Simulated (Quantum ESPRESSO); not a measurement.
# CsBr: X-ray emission and the states behind it

CsBr in the cubic space group Pm3̄m, with a = 4.286 Å. Calculated in Quantum ESPRESSO with the PBE functional (a plane-wave cutoff of 544 eV and 6 × 6 × 6 k-points). Each emission line was made from the density of states around the emitting atom, broadened by 0.5 eV (Gaussian, full width), by the core hole's lifetime and by 0.05 eV more for each eV of depth, for the lifetime of the hole that is left in the band, without transition matrix elements; energies count from the valence-band top, not from the core level.

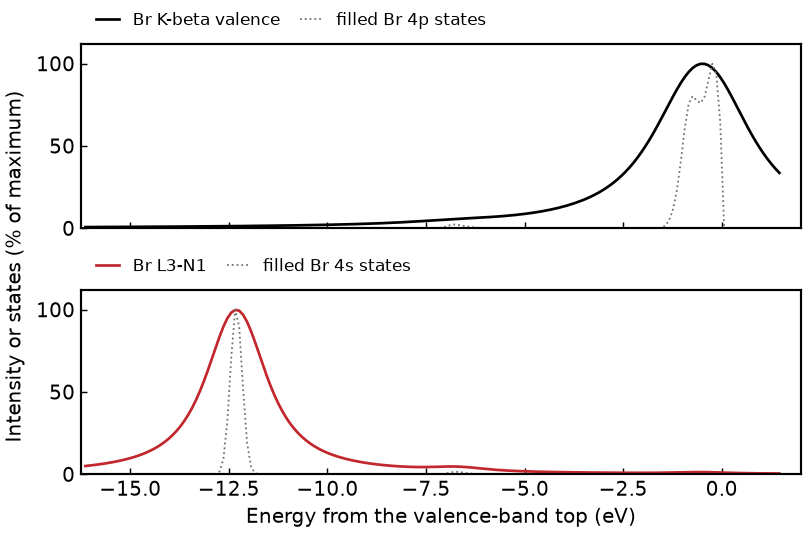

Maxima of at least 15 % of a line's height: Br K-beta valence at −0.5 eV; Br L3-N1 at −12.3 eV. Each line shows only some of the states around its own atom: Br K-beta valence the p states of Br; Br L3-N1 the s states of Br.

Measured cost of this study's runs, whether or not they are used above (PBE, CsBr, 2 atoms, k-mesh 6×6×6, cutoff 544.2 eV), all on 4 MPI ranks of Arm Neoverse V2, shared host:

| program | run | wall time |
| --- | --- | --- |
| Quantum ESPRESSO's pw.x | SCF | 3.7 s |
| Quantum ESPRESSO's projwfc.x | projections | 1.1 s |

Each time is that of one step. Some steps read the files of earlier runs, which need not all be listed here.

[This study's Quantum ESPRESSO runs used version 7.5.]
